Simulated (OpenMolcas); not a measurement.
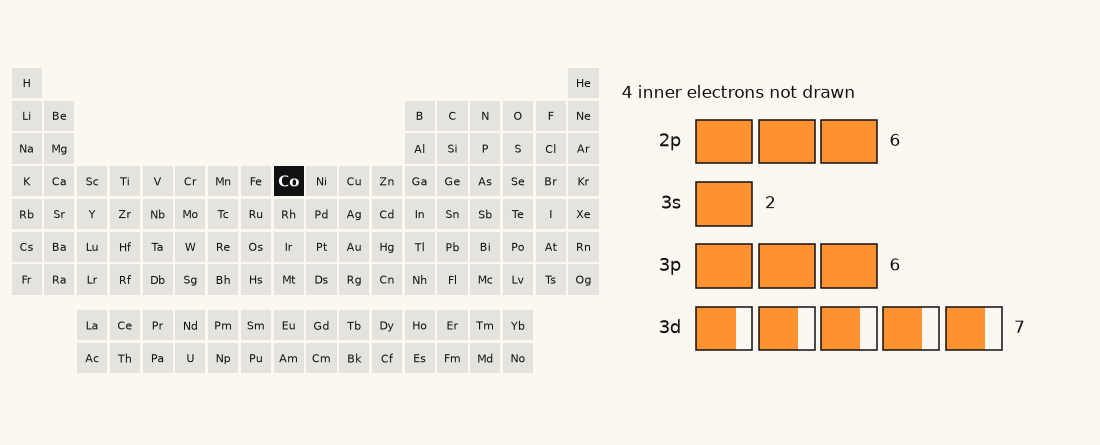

Figure 1. Left, the place of cobalt in the periodic table; right, the outer shells of the leading configuration of the lowest level: a box for each of the 2l + 1 orbitals, shaded by the share of the shell that is filled, with the electron count at the right.

# Run report: Co²⁺, multiconfigurational calculation

System: Co²⁺, among 6 point charges of −1 e at 2.1 Å, trigonal antiprism (D3d), axial distortion 1.02, whose field is part of the energies.
Method: state-averaged SS-CASPT2, IPEA shift 0.25, imaginary shift 0.1 hartree, closed shells 3s 3p correlated, active space 7 electrons in the shell 3d, basis ANO-RCC-VDZP, DKH2 scalar Hamiltonian, spin-orbit coupling by RASSI with atomic mean-field integrals (OpenMolcas).

Log (extracts):
```
--- CASPT2 ---
Orbital specifications:
      -----------------------

      Symmetry species                           1   2
                                                ag  au
      Frozen orbitals                            2   3
      Inactive orbitals                          1   3
      Active orbitals                            5   0
      Secondary orbitals                         7  13
      Deleted orbitals                           0   0
      Number of basis functions                 15  19
Type of calculation                        SS-CASPT2
      Fock operator                              state-specific
      IPEA shift                                 0.25
      Real shift                                 0.00
      Imaginary shift                            0.10
      The input orbitals will be transformed to quasi-canonical
Reference energy:       -1394.0387859386
      E2 (Non-variational):      -0.3893458722
      Shift correction:          -0.0001334764
      E2 (Variational):          -0.3894793486
      Total energy:           -1394.4282652872
      Residual norm:              0.0000001986
      Reference weight:           0.93992
      Contributions to the CASPT2 correlation energy
      Active & Virtual Only:         -0.1610105816
      One Inactive Excited:          -0.1680516383
      Two Inactive Excited:          -0.0602836523
Reference energy:       -1394.0387506611
      E2 (Non-variational):      -0.3902228127
      Shift correction:          -0.0001355217
      E2 (Variational):          -0.3903583344
      Total energy:           -1394.4291089956
      Residual norm:              0.0000008256
      Reference weight:           0.93950
      Contributions to the CASPT2 correlation energy
      Active & Virtual Only:         -0.1616641062
      One Inactive Excited:          -0.1681569112
      Two Inactive Excited:          -0.0604017953
::    CASPT2 Root  1     Total energy:  -1394.42826529
::    CASPT2 Root  2     Total energy:  -1394.42910900
::    CASPT2 Root  3     Total energy:  -1394.42904022
::    CASPT2 Root  4     Total energy:  -1394.42237939
::    CASPT2 Root  5     Total energy:  -1394.42247113
::    CASPT2 Root  6     Total energy:  -1394.42291364
::    CASPT2 Root  7     Total energy:  -1394.40658249
::    CASPT2 Root  8     Total energy:  -1394.35235166
::    CASPT2 Root  9     Total energy:  -1394.35221646
::    CASPT2 Root 10     Total energy:  -1394.34935259
--- CASPT2 ---
Orbital specifications:
      -----------------------

      Symmetry species                           1   2
                                                ag  au
      Frozen orbitals                            2   3
      Inactive orbitals                          1   3
      Active orbitals                            5   0
      Secondary orbitals                         7  13
      Deleted orbitals                           0   0
      Number of basis functions                 15  19
Type of calculation                        SS-CASPT2
      Fock operator                              state-specific
      IPEA shift                                 0.25
      Real shift                                 0.00
      Imaginary shift                            0.10
      The input orbitals will be transformed to quasi-canonical
Reference energy:       -1393.9524212151
      E2 (Non-variational):      -0.3989123670
      Shift correction:          -0.0001411129
      E2 (Variational):          -0.3990534799
      Total energy:           -1394.3514746950
      Residual norm:              0.0000003231
      Reference weight:           0.93771
      Contributions to the CASPT2 correlation energy
      Active & Virtual Only:         -0.1653824609
      One Inactive Excited:          -0.1717068697
      Two Inactive Excited:          -0.0618230365
Reference energy:       -1393.9524212143
      E2 (Non-variational):      -0.3992246982
      Shift correction:          -0.0001412681
      E2 (Variational):          -0.3993659663
      Total energy:           -1394.3517871807
      Residual norm:              0.0000003155
      Reference weight:           0.93764
      Contributions to the CASPT2 correlation energy
      Active & Virtual Only:         -0.1653809289
      One Inactive Excited:          -0.1720186950
      Two Inactive Excited:          -0.0618250743
::    CASPT2 Root  1     Total energy:  -1394.35147469
::    CASPT2 Root  2     Total energy:  -1394.35178718
::    CASPT2 Root  3     Total energy:  -1394.35077668
::    CASPT2 Root  4     Total energy:  -1394.35070013
::    CASPT2 Root  5     Total energy:  -1394.35053413
::    CASPT2 Root  6     Total energy:  -1394.34975301
::    CASPT2 Root  7     Total energy:  -1394.34962867
::    CASPT2 Root  8     Total energy:  -1394.34956084
::    CASPT2 Root  9     Total energy:  -1394.34721914
::    CASPT2 Root 10     Total energy:  -1394.33147760
::    CASPT2 Root 11     Total energy:  -1394.33152243
::    CASPT2 Root 12     Total energy:  -1394.33441489
::    CASPT2 Root 13     Total energy:  -1394.32196460
::    CASPT2 Root 14     Total energy:  -1394.32197830
::    CASPT2 Root 15     Total energy:  -1394.32094742
::    CASPT2 Root 16     Total energy:  -1394.32028841
::    CASPT2 Root 17     Total energy:  -1394.31973091
::    CASPT2 Root 18     Total energy:  -1394.31961277
::    CASPT2 Root 19     Total energy:  -1394.31854591
::    CASPT2 Root 20     Total energy:  -1394.31869489
::    CASPT2 Root 21     Total energy:  -1394.31436112
::    CASPT2 Root 22     Total energy:  -1394.31428724
::    CASPT2 Root 23     Total energy:  -1394.31260683
::    CASPT2 Root 24     Total energy:  -1394.31791485
::    CASPT2 Root 25     Total energy:  -1394.31830357
::    CASPT2 Root 26     Total energy:  -1394.31541252
::    CASPT2 Root 27     Total energy:  -1394.31448036
::    CASPT2 Root 28     Total energy:  -1394.31444184
::    CASPT2 Root 29     Total energy:  -1394.25103054
::    CASPT2 Root 30     Total energy:  -1394.25054570
```

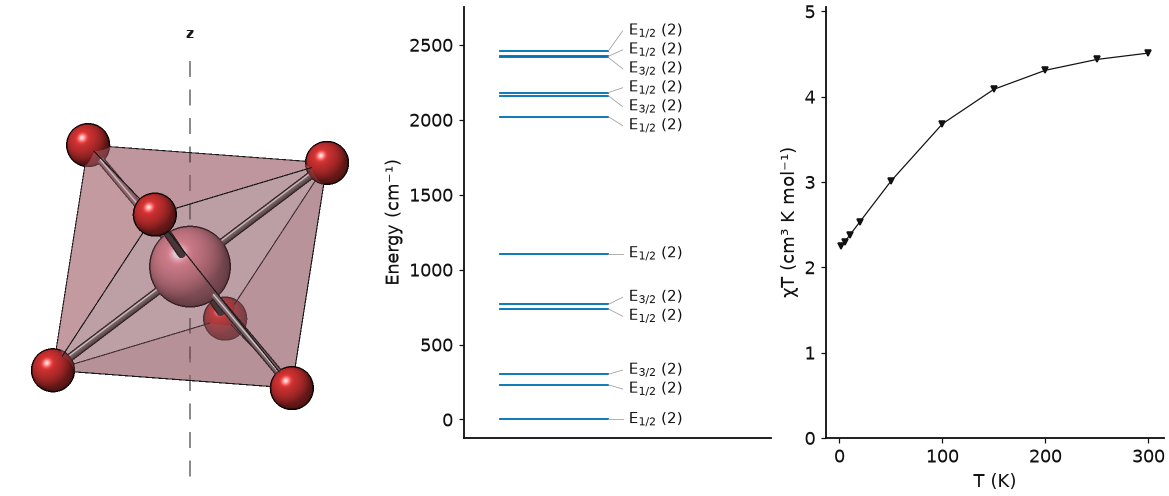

Figure 2. Co²⁺ (3d⁷) among 6 point charges of −1 e at 2.1 Å, arranged as: trigonal antiprism (D3d), axial distortion 1.02, with its levels and susceptibility. Labels give the representation in O, Td, D4 or D3 as the site allows (double group for half-integer spin) where it could be assigned and, in brackets, the degeneracy; spin-free states, where drawn, share the zero of the spin-orbit levels. Powder susceptibility by Van Vleck's formula. The ground level is E₁/₂, a Kramers doublet, 100 % from states of spin multiplicity 4. Its principal g values are 4.63, 4.63 and 5.29. The next level lies at 231 cm⁻¹ (E₁/₂). χT is 2.25 cm³ K mol⁻¹ at 2 K and 4.51 at 300 K, an effective moment of 6.01 μB.

Input:
```
&GATEWAY
Coord
1

Co 0.0 0.0 0.0
Basis=ANO-RCC-VDZP
Group=XYZ
NoMove
AngMom=0.0 0.0 0.0
AMFI
XField
3 Angstrom 0
0.000000 1.737494 1.179456 -1.000000
1.504714 -0.868747 1.179456 -1.000000
1.504714 0.868747 -1.179456 -1.000000
&SEWARD
&RASSCF
FileOrb=start.orb
Symmetry=1
Spin=4
nActEl=7 0 0
Inactive=3 6
Ras2=5 0
CIRoot=10 10 1
SDav=10
CIMx=300
Iter=120 100
PrWF=0.3
OrbListing=Nothing
MaxOrb=0
>>> COPY $Project.JobIph JOB001
&RASSCF
FileOrb=start.orb
Symmetry=1
Spin=2
nActEl=7 0 0
Inactive=3 6
Ras2=5 0
CIRoot=40 40 1
SDav=40
CIMx=300
Iter=120 100
PrWF=0.3
OrbListing=Nothing
MaxOrb=0
>>> COPY $Project.JobIph JOB002
&RASSI
NrOfJobIphs=2 10 40
1 2 3 4 5 6 7 8 9 10
1 2 3 4 5 6 7 8 9 10 11 12 13 14 15 16 17 18 19 20 21 22 23 24 25 26 27
28 29 30 31 32 33 34 35 36 37 38 39 40
IphNames
JOB001
JOB002
EJob
SpinOrbit
DIPRint=1.0
SOCoupling=1000.0
Subsets=2
Property=9
'ANGMOM' 1 'ANGMOM' 2 'ANGMOM' 3 'MLTPL  1' 1 'MLTPL  1' 2 'MLTPL  1' 3
'AMFI' 1 'AMFI' 2 'AMFI' 3
SOProperty=3
'ANGMOM' 1 'ANGMOM' 2 'ANGMOM' 3
>>> COPY JOB001 $Project.JobIph
&CASPT2
Multistate=10 1 2 3 4 5 6 7 8 9 10
NoMult
Frozen=2 3
IPEA=0.25
Imaginary=0.1
MaxIter=60
WThr=0.0 0.3 0.05
PrWF=0.5
NoMix
>>> COPY JOB002 $Project.JobIph
&CASPT2
Multistate=40 1 2 3 4 5 6 7 8 9 10 11 12 13 14 15 16 17 18 19 20 21 22
23 24 25 26 27 28 29 30 31 32 33 34 35 36 37 38 39 40
NoMult
Frozen=2 3
IPEA=0.25
Imaginary=0.1
MaxIter=60
WThr=0.0 0.3 0.05
PrWF=0.5
NoMix
```

The file start.orb holds starting orbitals from an earlier step. A driver script formed the levels outside the program, from RASSI's spin-orbit matrix and the CASPT2 energies (for multi-state variants, the effective Hamiltonian), averaged over the components of each term or state. The log and the time are those of the CASPT2 step.

Run as:
```bash
OMP_NUM_THREADS=1 MOLCAS_MEM=1689 MOLCAS_PROJECT=a pymolcas a.inp > a.log  # once for each step of the input, in one work folder
```

Key numbers:

- outcome: converged
- energy of the lowest spin-free term: −1394.42907 hartree
- energy of the lowest spin-orbit level: −1394.43234 hartree
- CASPT2 correlation energy: −0.3903 hartree
- largest spread among components of a term: 85.3 cm⁻¹
- lowest reference weight: 0.932
- hardware: 1 CPU thread, shared host
- wall time: 2 s

Notes:

The components of ²E, which symmetry makes degenerate, are split by 85 cm⁻¹ in CASPT2, and those of 2 more by over 50 cm⁻¹. This is an artefact; the levels of such states rest on averages and are uncertain by about as much. Limits: point charges lack covalency, field too small at true ligand charges; small active space favours high spin, ground spin may be wrong.
